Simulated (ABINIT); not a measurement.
CsBH4 (F-43m), treated twice.

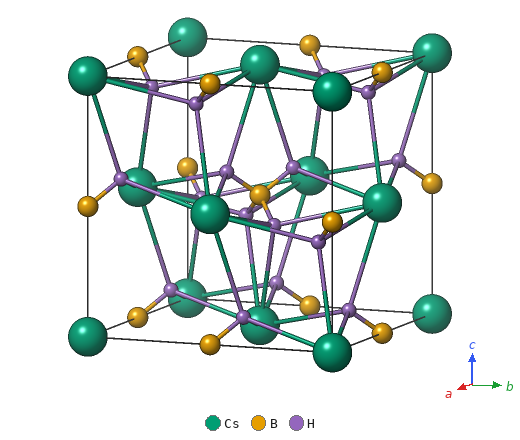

The structure (caesium teal, boron orange, hydrogen purple). Bonds to atoms that aren't drawn are left out. Some periodic images of atoms are drawn too.

The structure is cubic, space group F-43m (No. 216). The conventional cell has a = 7.332 Å, b = 7.332 Å, c = 7.332 Å, α = 90.00°, β = 90.00°, γ = 90.00°. Nearest to Cs lie 12 H at 3.12 Å and 6 B at 3.67 Å. Nearest to B lie 4 H at 1.23 Å and 6 Cs at 3.67 Å. Nearest to H lie 1 B at 1.23 Å and 3 H at 2.00 Å and 3 Cs at 3.12 Å. Farther neighbours are not listed.

```cif
data_structure
_symmetry_space_group_name_H-M 'P 1'
_symmetry_Int_Tables_number 1
_cell_length_a 5.1845
_cell_length_b 5.1845
_cell_length_c 5.1845
_cell_angle_alpha 60.000
_cell_angle_beta 60.000
_cell_angle_gamma 60.000
_cell_volume 98.54
loop_
_atom_site_label
_atom_site_type_symbol
_atom_site_fract_x
_atom_site_fract_y
_atom_site_fract_z
_atom_site_occupancy
Cs1 Cs 0.00000 0.00000 0.00000 1
B2 B 0.50000 0.50000 0.50000 1
H3 H 0.59662 0.59662 0.59662 1
H4 H 0.21014 0.59662 0.59662 1
H5 H 0.59662 0.59662 0.21014 1
H6 H 0.59662 0.21014 0.59662 1
```

The cell and positions are those that the Materials Project relaxed with its own functionals (PBE, PBE+U or r2SCAN), kept fixed. Spin-orbit coupling is left out unless a run names it.

The first (ABINIT, G0W0 on LDA, norm-conserving files, 2×2×2 mesh, 73 bands, screening to 106.1 eV, Godby-Needs plasmon pole) moved the gap on the mesh from 5.30 eV to 7.99 eV.

Question: What gap does the second give (ABINIT, evGW on LDA, norm-conserving files, 2×2×2 mesh, 73 bands, screening to 106.1 eV, Godby-Needs plasmon pole, carried to self-consistency)?

8.91 eV, that is +0.92 eV from the first. Updating W too weakens the screening and widens the gap further.

The 2×2×2 mesh is coarse for this cell, which bears on the long-range parts of exchange and screening.

In the updated screening the q = 0 part is built from Kohn-Sham bands under a rigid shift, the other q from the quasiparticle levels.

Measured cost of this study's runs, whether or not they are used above (ABINIT, LDA, CsBH4, 6 atoms, cutoff 34 Ha), all on 4 MPI ranks of Arm Neoverse V1, shared host:

| run | k-mesh | bands | screening cutoff | frequencies | runs | wall time |
| --- | --- | --- | --- | --- | --- | --- |
| SCF | 6×6×6 | – | – | – | 1 | 23 s |
| states at fixed density | 2×2×2 | 79 | – | – | 1 | 17 s |
| screening | 2×2×2 | 73 | 3.9 Ha | plasmon pole | 1 | 5.4 s |
| G0W0 self-energy | 2×2×2 | 73 | 3.9 Ha | plasmon pole | 1 | 5.8 s |
| screening, one cycle | 2×2×2 | 73 | 3.9 Ha | plasmon pole | 6 | 3.8 to 4.6 s each |
| evGW self-energy, one cycle | 2×2×2 | 73 | 3.9 Ha | plasmon pole | 3 | 13 s each |

Each time is that of one step. Some steps read the files of earlier runs, which need not all be listed here.

[Paths, hosts, dates, memory and timing lines, banners, echoed tables and standing remarks are left out of the program output.]

[Logs are printed without paths, hosts, clocks, repeated set-up lines and the standing remarks that a program may print on its own settings, such as how far it seeks lower states.]

[Runs of the session that timed out or met a known fault of the program may be left out.]

[Hosts, paths, dates, database ids (printed as entryN), source tags and the programs' standing remarks are cut or masked in the printed files.]

[G0W0 gaps are taken among the corrected bands and points alone; a level outside them can change the order at an edge.]

[Where the unnamed code stands beside ABINIT at settings called matched, ABINIT's density can come from a denser mesh and the files from another edition; pairs whose starting gaps differed by over 0.03 eV were left out, so agreement reads better than it is.]
